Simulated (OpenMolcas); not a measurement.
# Ce³⁺: multiconfigurational calculation

- system: Ce³⁺, among 8 point charges of −2 e at 2.87 Å, cube (Oh), whose field is part of the energies.
- method: state-averaged SS-CASPT2, IPEA shift 0.25, imaginary shift 0.1 hartree, closed shells 5s 5p correlated, active space 1 electron in the shell 4f, basis ANO-RCC-VDZP, DKH2 scalar Hamiltonian, spin-orbit coupling by RASSI with atomic mean-field integrals (OpenMolcas)

### Input
```
&GATEWAY
Coord
1

Ce 0.0 0.0 0.0
Basis=ANO-RCC-VDZP
Group=XYZ
NoMove
AngMom=0.0 0.0 0.0
AMFI
XField
4 Angstrom 0
1.656995 1.656995 1.656995 -2.000000
1.656995 1.656995 -1.656995 -2.000000
1.656995 -1.656995 1.656995 -2.000000
1.656995 -1.656995 -1.656995 -2.000000
&SEWARD
&RASSCF
FileOrb=start.orb
Symmetry=2
Spin=2
nActEl=1 0 0
Inactive=15 12
Ras2=0 7
CIRoot=7 7 1
SDav=7
CIMx=300
Iter=120 100
PrWF=0.3
OrbListing=Nothing
MaxOrb=0
>>> COPY $Project.JobIph JOB001
&RASSI
NrOfJobIphs=1 7
1 2 3 4 5 6 7
IphNames
JOB001
EJob
SpinOrbit
DIPRint=1.0
SOCoupling=1000.0
Subsets=2
Property=9
'ANGMOM' 1 'ANGMOM' 2 'ANGMOM' 3 'MLTPL  1' 1 'MLTPL  1' 2 'MLTPL  1' 3
'AMFI' 1 'AMFI' 2 'AMFI' 3
SOProperty=3
'ANGMOM' 1 'ANGMOM' 2 'ANGMOM' 3
>>> COPY JOB001 $Project.JobIph
&CASPT2
Multistate=7 1 2 3 4 5 6 7
NoMult
Frozen=14 9
IPEA=0.25
Imaginary=0.1
MaxIter=60
WThr=0.0 0.3 0.05
PrWF=0.5
NoMix
```

The file start.orb holds starting orbitals from an earlier step. A driver script formed the levels outside the program, from RASSI's spin-orbit matrix and the CASPT2 energies (for multi-state variants, the effective Hamiltonian), averaged over the components of each term or state. The log and the time are those of the CASPT2 step.

Command:
```bash
OMP_NUM_THREADS=1 MOLCAS_MEM=2252 MOLCAS_PROJECT=a pymolcas a.inp > a.log  # once for each step of the input, in one work folder
```

### Output (extracts)
```
--- CASPT2 ---
Orbital specifications:
      -----------------------

      Symmetry species                           1   2
                                                ag  au
      Frozen orbitals                           14   9
      Inactive orbitals                          1   3
      Active orbitals                            0   7
      Secondary orbitals                        21  13
      Deleted orbitals                           0   0
      Number of basis functions                 36  32
Type of calculation                        SS-CASPT2
      Fock operator                              state-specific
      IPEA shift                                 0.25
      Real shift                                 0.00
      Imaginary shift                            0.10
      The input orbitals will be transformed to quasi-canonical
Reference energy:       -8860.9007588157
      E2 (Non-variational):      -0.1716471376
      Shift correction:          -0.0001793917
      E2 (Variational):          -0.1718265293
      Total energy:           -8861.0725853450
      Residual norm:              0.0000005895
      Reference weight:           0.94906
      Contributions to the CASPT2 correlation energy
      Active & Virtual Only:          0.0000000001
      One Inactive Excited:          -0.0260592077
      Two Inactive Excited:          -0.1455879300
Reference energy:       -8860.9007588157
      E2 (Non-variational):      -0.1716982671
      Shift correction:          -0.0001796934
      E2 (Variational):          -0.1718779604
      Total energy:           -8861.0726367761
      Residual norm:              0.0000005914
      Reference weight:           0.94903
      Contributions to the CASPT2 correlation energy
      Active & Virtual Only:          0.0000000001
      One Inactive Excited:          -0.0261104685
      Two Inactive Excited:          -0.1455877986
::    CASPT2 Root  1     Total energy:  -8861.07258534
::    CASPT2 Root  2     Total energy:  -8861.07263678
::    CASPT2 Root  3     Total energy:  -8861.07246494
::    CASPT2 Root  4     Total energy:  -8861.07165803
::    CASPT2 Root  5     Total energy:  -8861.07164907
::    CASPT2 Root  6     Total energy:  -8861.07157665
::    CASPT2 Root  7     Total energy:  -8861.06793349
```

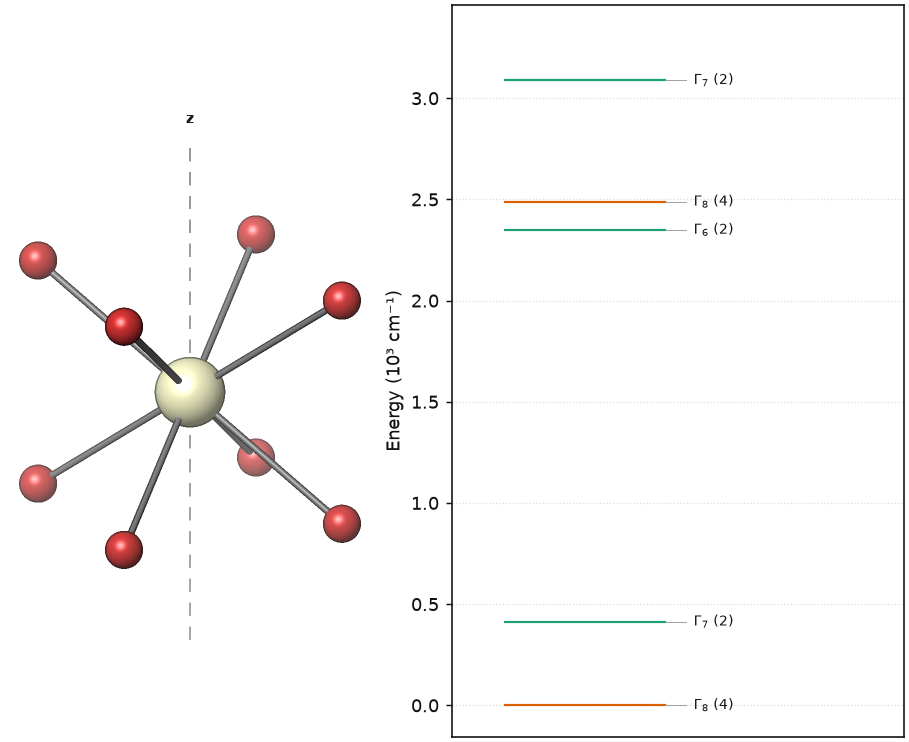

Figure 1. Ce³⁺ (4f) among 8 point charges of −2 e at 2.87 Å, arranged as: cube (Oh), with its levels. Labels give the representation in O, Td, D4 or D3 as the site allows (double group for half-integer spin) where it could be assigned and, in brackets, the degeneracy; spin-free states, where drawn, share the zero of the spin-orbit levels. The ground level is Γ₈, 4-fold degenerate, 100 % from states of spin multiplicity 2, effective J = 2.50, with |mJ| = 1/2 the largest share (50 %). The next level lies at 413 cm⁻¹ (Γ₇). The lowest J multiplet spreads over 413 cm⁻¹.

### Key numbers

- outcome: converged
- energy of the lowest spin-free term: −8861.07256 hartree
- energy of the lowest spin-orbit level: −8861.07855 hartree
- CASPT2 correlation energy: −0.1718 hartree
- largest spread among components of a term: 37.7 cm⁻¹
- lowest reference weight: 0.949
- hardware: 1 thread of Intel Xeon (Granite Rapids), 64 GiB of memory available, shared host
- wall time: 0.97 s

### Notes

Caveats: point charges have no covalency.
